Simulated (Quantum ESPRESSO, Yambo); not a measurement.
CdS (Hawleyite), treated twice.

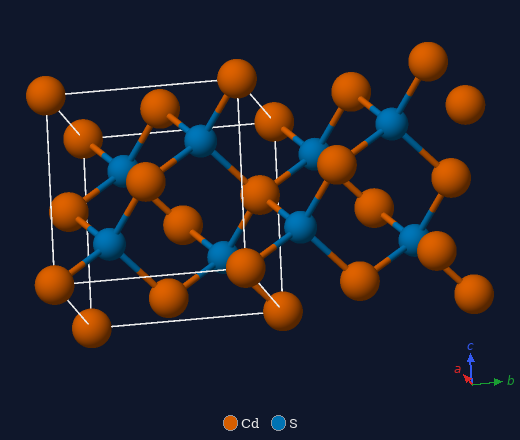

The structure (cadmium orange, sulfur blue). Bonds to atoms that aren't drawn are left out. 1×2×1 conventional cells are drawn. Some periodic images of atoms are drawn too.

```xyz
2
Lattice="0.0000 2.9165 2.9165 2.9165 0.0000 2.9165 2.9165 2.9165 0.0000" Properties=species:S:1:pos:R:3 pbc="T T T"
Cd    0.0000    0.0000    0.0000
S     1.4582    1.4583    1.4582
```

The cell and positions come from the Crystallography Open Database and are kept as given unless a step says otherwise.

The first (Yambo, G0W0 on PBE, norm-conserving files, 4×4×4 mesh, 125 bands, screening to 163.3 eV, Godby-Needs plasmon pole) moved the gap on the mesh from 1.14 eV to 2.13 eV.

Q: What gap does the second give (Yambo, evGW on PBE, norm-conserving files, 4×4×4 mesh, 125 bands, screening to 163.3 eV, Godby-Needs plasmon pole, carried to self-consistency)?

2.55 eV, that is +0.42 eV from the first. Updating W too weakens the screening and widens the gap further.

The 4×4×4 mesh is coarse for this cell, which bears on the long-range parts of exchange and screening.

The many-body steps are scalar-relativistic: spin-orbit coupling is not in them.

Measured cost of this study's runs, whether or not they are used above (PBE, CdS, 2 atoms, cutoff 94 Ry), all on 4 MPI ranks of Arm Neoverse V1, shared host:

| program | run | k-mesh | bands | runs | wall time |
| --- | --- | --- | --- | --- | --- |
| Quantum ESPRESSO's pw.x | SCF | 6×6×6 | – | 1 | 8.9 s |
| Quantum ESPRESSO's pw.x | states at fixed density | 4×4×4 | 125 | 1 | 14 s |

Each time is that of one step. Some steps read the files of earlier runs, which need not all be listed here.

[Paths, hosts, dates, memory and timing lines, banners, echoed tables and standing remarks are left out of the program output.]

[Logs are printed without paths, hosts, clocks, repeated set-up lines and the standing remarks that a program may print on its own settings, such as how far it seeks lower states.]

[Runs of the session that timed out or met a known fault of the program may be left out.]

[Hosts, paths, dates, database ids (printed as entryN), source tags and the programs' standing remarks are cut or masked in the printed files.]

[This study's Quantum ESPRESSO runs used version 7.5.]
